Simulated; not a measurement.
# H_i (bond centre, by Br) in KBr (Fm-3m): charge-transition levels and formation energies

Aim: at which Fermi levels does H_i (bond centre, by Br) in KBr (Fm-3m) change its charge? The model is a cell of 54 host atoms with 1 H put in.

Method: place-levels on HSE06 runs: charge-transition levels and formation energies with image-charge correction and potential alignment at the atomic sites; PAW set soft_1.

In doubt: a hybrid run on one k-point (in some of the runs), which bears on gaps, levels and energies.

## 1. Set-up

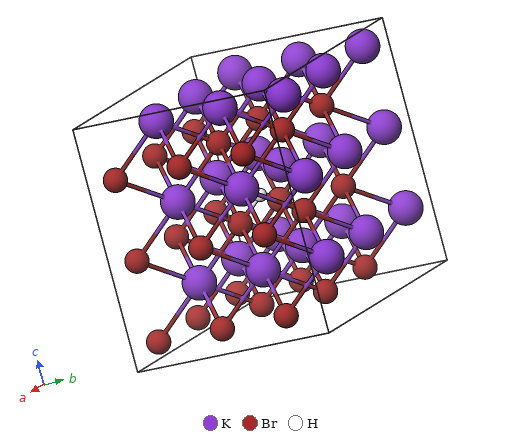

The cell as given, slightly off an axis (potassium purple, bromine red, hydrogen white).

The cell holds 55 atoms: 27 K, 27 Br and 1 H. Cell: a = 13.895 Å, b = 13.895 Å, c = 13.895 Å, α = 60.0°, β = 60.0°, γ = 60.0°. It derives from KBr (space group Fm-3m). Nearest the centre at fractional (0.419, 0.581, 0.581): H55 at 0.00 Å, Br28 at 1.59 Å, K35 at 1.68 Å, K51 at 3.64 Å, K47 at 3.64 Å, K29 at 3.64 Å, K33 at 3.64 Å, Br16 at 3.68 Å.

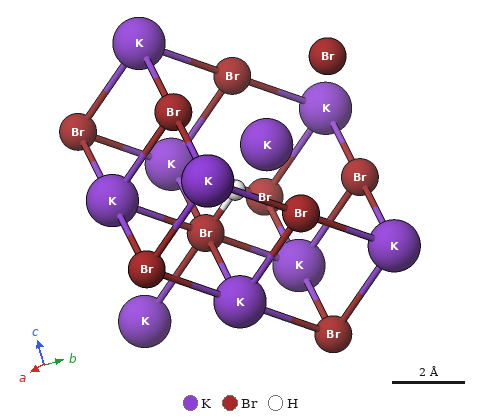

The atoms within 5 Å of the centre. Bonds to atoms that aren't drawn are left out.

Structure file:

```xyz
55
Lattice="0.0000 9.8249 9.8249 9.8249 0.0000 9.8249 9.8249 9.8249 0.0000" Properties=species:S:1:pos:R:3 pbc="T T T"
K     0.0000    0.0000    0.0000
Br    3.2750    3.2750    3.2750
K     3.2750    3.2750    0.0000
Br    6.5499    6.5499    3.2750
K     6.5499    6.5499    0.0000
Br    9.8249    9.8249    3.2750
K     3.2750    0.0000    3.2750
Br    6.5499    3.2750    6.5499
K     6.5499    3.2750    3.2750
Br    9.8249    6.5499    6.5499
K     9.8249    6.5499    3.2750
Br   13.0999    9.8249    6.5499
K     6.5499    0.0000    6.5499
Br    9.8249    3.2750    9.8249
K     9.8249    3.2750    6.5499
Br   13.0999    6.5499    9.8249
K    13.0999    6.5499    6.5499
Br   16.3748    9.8249    9.8249
K     0.0000    3.2750    3.2750
Br    3.2750    6.5499    6.5499
K     3.2750    6.5499    3.2750
Br    6.5499    9.8249    6.5499
K     6.5499    9.8249    3.2750
Br    9.8249   13.0999    6.5499
K     3.2750    3.2750    6.5499
Br    6.5499    6.5499    9.8249
K     6.5499    6.5499    6.5499
Br    9.8249    9.8249    9.8249
K     9.8249    9.8249    6.5499
Br   13.0999   13.0999    9.8249
K     6.5499    3.2750    9.8249
Br    9.8249    6.5499   13.0999
K     9.8249    6.5499    9.8249
Br   13.0999    9.8249   13.0999
K    13.0999    9.8249    9.8249
Br   16.3748   13.0999   13.0999
K     0.0000    6.5499    6.5499
Br    3.2750    9.8249    9.8249
K     3.2750    9.8249    6.5499
Br    6.5499   13.0999    9.8249
K     6.5499   13.0999    6.5499
Br    9.8249   16.3748    9.8249
K     3.2750    6.5499    9.8249
Br    6.5499    9.8249   13.0999
K     6.5499    9.8249    9.8249
Br    9.8249   13.0999   13.0999
K     9.8249   13.0999    9.8249
Br   13.0999   16.3748   13.0999
K     6.5499    6.5499   13.0999
Br    9.8249    9.8249   16.3748
K     9.8249    9.8249   13.0999
Br   13.0999   13.0999   16.3748
K    13.0999   13.0999   13.0999
Br   16.3748   16.3748   16.3748
H    11.4154    9.8249    9.8249
```

The host's dielectric constants go in as inputs: 2.62 for the electrons alone, 5.31 with the ions, from a response run on this crystal (DFPT, PBEsol) at that run's own cell.

The cell's shortest repeat is 13.9 Å.

## 2. Charge states

A transition level is the Fermi level at which two charge states cost the same, so each charge needs its own total energy, at its own relaxed structure.

Each atom starts 0.05 Å or so off its site in a random direction: a symmetric start keeps its symmetry, and would miss off-centre moves and Jahn–Teller distortions. Forces are taken at one point at (¼, ¼, ¼). The cell holds 1 electron more than the neutral one, with a uniform background that keeps it neutral on the whole.

One of the inputs; charge, spin and start change from state to state.

File qm1.relax/input.yaml:

```yaml
crystal:
  lattice:
    - [0.0, 3.27496591, 3.27496591]
    - [3.27496591, 0.0, 3.27496591]
    - [3.27496591, 3.27496591, 0.0]
  atoms:
    - { symbol: K, position: [0.0, 0.0, 0.0] }
    - { symbol: Br, position: [0.5, 0.5, 0.5] }
  supercell: [3, 3, 3]
  defects:
    - { interstitial: { symbol: H, position: [0.419058, 0.580942, 0.580942] } }
total_charge: -1
basis:
  ecutwfc: 420
  xc_grid: 2
hamiltonian:
  xc: pbesol
  pseudopotentials: { kind: paw, paw: { folder: soft_1 }, xc_functional: pbe }
kpoints:
  mp_grid: { grid: [1, 1, 1], shift: [0.25, 0.25, 0.25] }
scf:
  occupations: { method: fixed }
  max_iter: 100
output:
  forces: true
  charged_corrections:
    epsilon: 2.62
    static_epsilon: 5.31
    defect_position: [0.419058, 0.580942, 0.580942]
relax:
  f_tol: 0.02
  max_steps: 60
  random_displacement: { amplitude: 0.05, seed: 310 }
checkpoint:
  write: "../qm1.relax.run"
  compress: false
  write_wavefunctions: true
  write_every: 100000
```

Command:

```sh
$ dft run input.yaml --threads 4 --pin off --max-ram 14131MiB --backend cpu --events-out ev --progress --plain --runs-dir out
```

Exact exchange opens the gap and lessens the self-interaction that spreads bound carriers; this run is a single point that starts from the saved hybrid relaxation.

The run of this state that the levels use, under HSE06:

File qm1.hybq/input.yaml:

```yaml
crystal:
  checkpoint: "../qm1.hrelax.run"
  host: checkpoint
total_charge: -1
basis:
  ecutwfc: 420
  xc_grid: 2
hamiltonian:
  xc: hse06
  pseudopotentials: { kind: paw, paw: { folder: soft_1 } }
kpoints:
  mp_grid: { grid: [1, 1, 1], shift: [0.25, 0.25, 0.25] }
scf:
  occupations: { method: fixed }
  max_iter: 100
output:
  forces: true
  charged_corrections:
    epsilon: 2.62
    static_epsilon: 5.31
    defect_position: [0.419058, 0.580942, 0.580942]
  eigenvalues: true
  eigenstates: { localisation: true }
  populations: true
checkpoint:
  read: "../qm1.hrelax.run"
  write: "../qm1.hybq.run"
  compress: false
  write_wavefunctions: false
  write_every: 100000
```

Relaxations under PBEsol at one point at (¼, ¼, ¼); times on 4 threads of Arm Neoverse V1, shared host:

```tsv
charge	moment (μB)	occupations	outcome	steps	largest displacement against the far atoms (Å)	time
−1	0	fixed	converged	18	2.32	5 min
0	1	fixed	converged	19	2.33	13 min
+1	0	fixed	converged	16	1.63	4.6 min
```

Relaxations under HSE06 at the zone centre alone; times on 4 threads of Arm Neoverse V1, shared host:

```tsv
charge	moment (μB)	occupations	outcome	steps	largest displacement against the far atoms (Å)	time
−1	0	fixed	converged	1	2.32	2.7 min
0	1	fixed	converged	1	2.33	6.2 min
+1	0	fixed	converged	2	1.63	4.9 min
```

Single points under HSE06 at one point at (¼, ¼, ¼); times on 4 threads of Arm Neoverse V1, shared host:

```tsv
charge	moment (μB)	occupations	outcome	time
−1	0	fixed	converged	7.9 min
0	1	fixed	converged	18 min
+1	0	fixed	converged	8.3 min
```

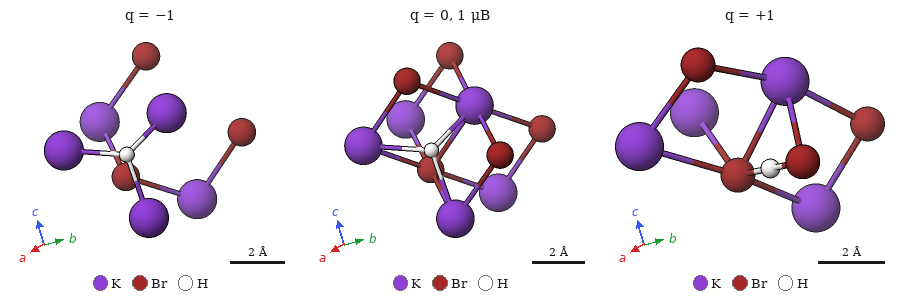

The structures near the centre after relaxation with HSE06, by charge.

Distances (Å) from H55 to the nearest atoms after relaxation with HSE06:

```tsv
charge	moment (μB)	1.	2.	3.	4.	5.	6.
−1	0	K 2.51	K 2.51	K 2.51	K 2.51	Br 3.20	Br 3.20
0	1	K 2.82	K 2.83	K 2.83	K 2.83	Br 2.86	Br 2.86
+1	0	Br 1.71	Br 1.71	K 2.79	K 2.79	Br 4.01	Br 4.01
```

## 3. Placing the levels, HSE06

A charged cell interacts with its images and the background, and its potential has another zero than the host's. place-levels removes the first by a point-charge model, screened by the static dielectric constant since the ions have relaxed around the charge, and the second by comparing potentials at atoms far from the defect.

The host is a run of the defect-free crystal in the same cutoffs, grids and k-points, so that basis and sampling errors cancel in part in the differences. The host is run in a cell of 2 atoms on a matching mesh. Its band edges are searched through the zone by a band path, so the gap is smaller than, or equal to, that on the mesh. Chemical potentials are energies per atom of H (H2 molecule), run with the same functional and cutoff.

File levels.hybq.yaml:

```yaml
host:
  run: host.hybq.run
states: [qm1.hybq.run, q0_M1.hybq.run, qp1.hybq.run]
geometry_from:
  qm1.hybq.run: qm1.hrelax.run
  q0_M1.hybq.run: q0_M1.hrelax.run
  qp1.hybq.run: qp1.hrelax.run
chemical_potentials:
  H:
    energy: -15.897342
    dataset: "<sha256 of the dataset>"
```

Command:

```sh
$ dft place-levels levels.hybq.yaml -- --threads 4 --pin off --max-ram 14131MiB
```

Numbers of over 12 decimals in the logs are rounded to 6 here.

The program printed:

```text
[... repeated set-up lines and file paths are left out, and long positions are rounded to six places ...]
(+1/0) 3.361 eV above the valence edge, 2.306 eV under the conduction edge
(0/-1) 3.583 eV above the valence edge, 2.084 eV under the conduction edge
formation energy of charge +1: -1.011 eV with the Fermi level at the valence edge
formation energy of charge 0: +2.350 eV with the Fermi level at the valence edge
formation energy of charge -1: +5.932 eV with the Fermi level at the valence edge
  edges by hse06, gap 5.667 eV; the host is sampled to repeats of 13.89 Å
  the defect's cells are sampled to repeats of 13.89 Å, like sampling
  charge +1: -116857.1503 eV with its correction of +0.329 eV, at epsilon 5.31, aligned at sites: +0.0126 eV, mean over 10 atomic sites at or beyond 6.95 Å from the defect at [0.4191, 0.5809, 0.5809], with +0.000520 for the charge's moments and without [...]
  charge 0: +0.000 eV for its dipole among its images, +0.000 omitted
  charge -1: -116849.4531 eV with its correction of +0.291 eV, at epsilon 5.31, aligned at sites: +0.0253 eV, mean over 10 atomic sites at or beyond 6.95 Å from the defect at [0.4191, 0.5809, 0.5809], with +0.000000 for the charge's moments and without [...]
  of the host: (host) hybrid's levels can ripple along a path where its exchange mesh is coarse, and an extremum then takes the crest, of which none of its warnings tells: converge the edges in the exchange mesh (kpoints.mp_grid)
  of states[2] (qp1.hybq.run): how wide its charge is, is not read beside other atoms or cores, and a band state would take no correction. [...]
  of states[1] (q0_M1.hybq.run): its alignment with the host at atomic sites is doubtful: the cell is too small to show whether the defect's potential has decayed: take a larger one; stability_check_not_made; [...]
  of states[0] (qm1.hybq.run): how wide its charge is, is not read beside other atoms or cores, and a band state would take no correction. [...]
```

Run time: 0.19 s. Hardware: 4 threads of Arm Neoverse V1, shared host.

Levels between the charges placed, in eV above the valence top:

```tsv
	gap (eV)	(+1/0)	(0/−1)
HSE06	5.67	3.36	3.58
```

Corrections by state:

```tsv
charge	moment (μB)	image terms and alignment (eV)	band filling (eV)	ε used	over the lowest of its charge, as the program ranks them, band filling apart (eV)
+1	0.0	0.329	-	5.31	0.000
0	1.0	0.000	-	-	0.000
−1	0.0	0.291	-	5.31	0.000
```

From the program's caveats on the states, each cut to its opening words:

- charge +1, −1: how wide its charge is, is not read beside other atoms or cores, and a band state would take no correction
- charge +1, 0 (1 μB), −1: its alignment with the host at atomic sites is doubtful: the cell is too small to show whether the defect's potential has decayed: take a larger one
- charge +1: the far atoms show a dipole or second moment of the defect's charge, for which the correction takes or leaves out 0.122 eV: further moments aren't read, and [...]
- charge 0 (1 μB): flagged: stability check not made
- charge −1: its displacements don't fall off away from the defect: farther atoms stand 0.037 Å off the host's places

The host's formation energy from the elements is -1.930 eV per atom; it sets how far the chemical potentials can move.

Limit set by the element alone; other compounds of these elements are not counted. Chemical potentials from the elements' reference states: Br 0.00 eV, K -3.86 eV, H 0.00 eV. Formation energies (Br-rich), with the Fermi level at the valence top and at the conduction bottom (gap 5.67 eV):

```tsv
charge	at valence top (eV)	at conduction bottom (eV)	correction included (eV)
+1	-1.01	4.66	0.33
0	2.35	2.35	0.00
−1	5.93	0.27	0.29
```

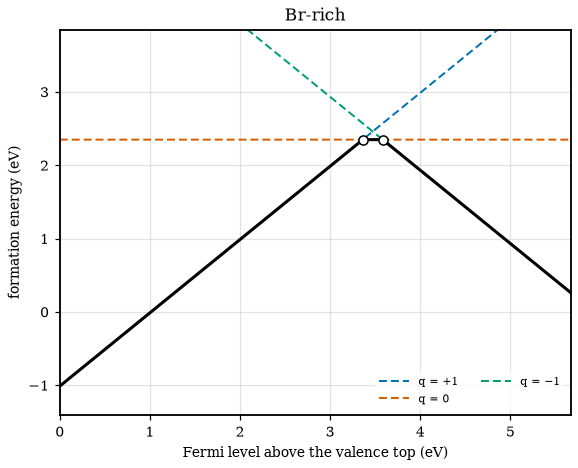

Formation energy against Fermi level; the thick line follows the lowest charge state and circles mark the transition levels.

Limit set by the element alone; other compounds of these elements are not counted. Chemical potentials from the elements' reference states: K 0.00 eV, Br -3.86 eV, H 0.00 eV. Formation energies (K-rich), with the Fermi level at the valence top and at the conduction bottom (gap 5.67 eV):

```tsv
charge	at valence top (eV)	at conduction bottom (eV)	correction included (eV)
+1	-1.01	4.66	0.33
0	2.35	2.35	0.00
−1	5.93	0.27	0.29
```

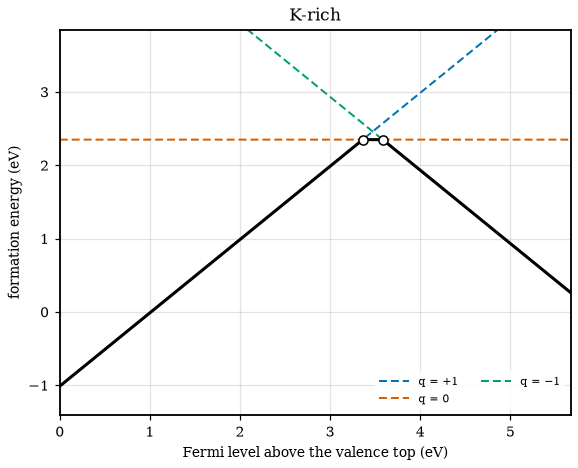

Formation energy against Fermi level; the thick line follows the lowest charge state and circles mark the transition levels.

The charge transition levels (eV, zero at the valence-band top of the host):

```tsv
	conduction bottom	valence top
H_i (bond centre, by Br)	5.67	0.00
```

```tsv
	level	energy (eV)
H_i (bond centre, by Br)	(+1/0)	3.36
H_i (bond centre, by Br)	(0/−1)	3.58
```

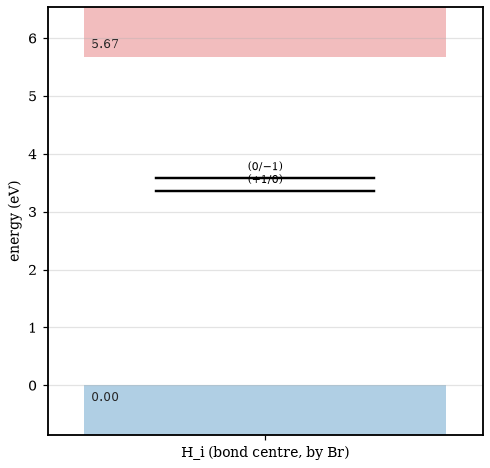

Charge transition levels. Shaded: valence and conduction bands.

## 4. Results

| Quantity | Value |
| --- | --- |
| gap of the host | 5.67 eV (HSE06) |
| level (plus 1/0) | 3.36 eV above the valence top |
| level (0/minus 1) | 3.58 eV above the valence top |
| lowest of the charges placed, just above the valence top (0.02 eV) | +1 |
| lowest of the charges placed, just below the conduction bottom (0.02 eV) | −1 |
| lowest formation energy at mid-gap of the charges run, Br-rich | 1.82 eV |
| lowest formation energy at mid-gap of the charges run, K-rich | 1.82 eV |

**Reading.** Of the charges placed (−1, 0 and +1), the lowest changes at 3.36 eV (+1/0) and 3.58 eV (0/−1) above the valence top, in a gap of 5.67 eV. Charges above +1 and below −1 were not placed, so these runs say nothing of levels that involve them. States placed: +1 at 0 μB; 0 at 1 μB; −1 at 0 μB. Other spin states or structures, where not listed, weren't placed. At charge −1, 0 and +1 the atom put in ends up to 2.3 Å from its starting place, so the name tells the start alone and the levels can join different sites. H is taken at its element; compounds, which aren't counted here, bound the chemical potentials and would shift these formation energies. The program doubts the alignment of potentials for at least one state, a sign that the cell is small. What this leaves open: one k-point off the zone centre stands for the whole zone.

[Logs are printed without paths, hosts, clocks, repeated set-up lines and the standing remarks that a program may print on its own settings, such as how far it seeks lower states.]

[Hosts, paths, dates, database ids (printed as entryN), source tags and the programs' standing remarks are cut or masked in the printed files.]

[Where a table of states has a column of steps, it counts the stored structures, which are thinned; the runs took as many ionic steps or more.]

[A defect's name tells the site on which it was built; relaxed atoms can leave that site.]

[For some hosts the program warned that the k-mesh of the response run may be too coarse for force constants and the static dielectric constant; such warnings are not shown here.]
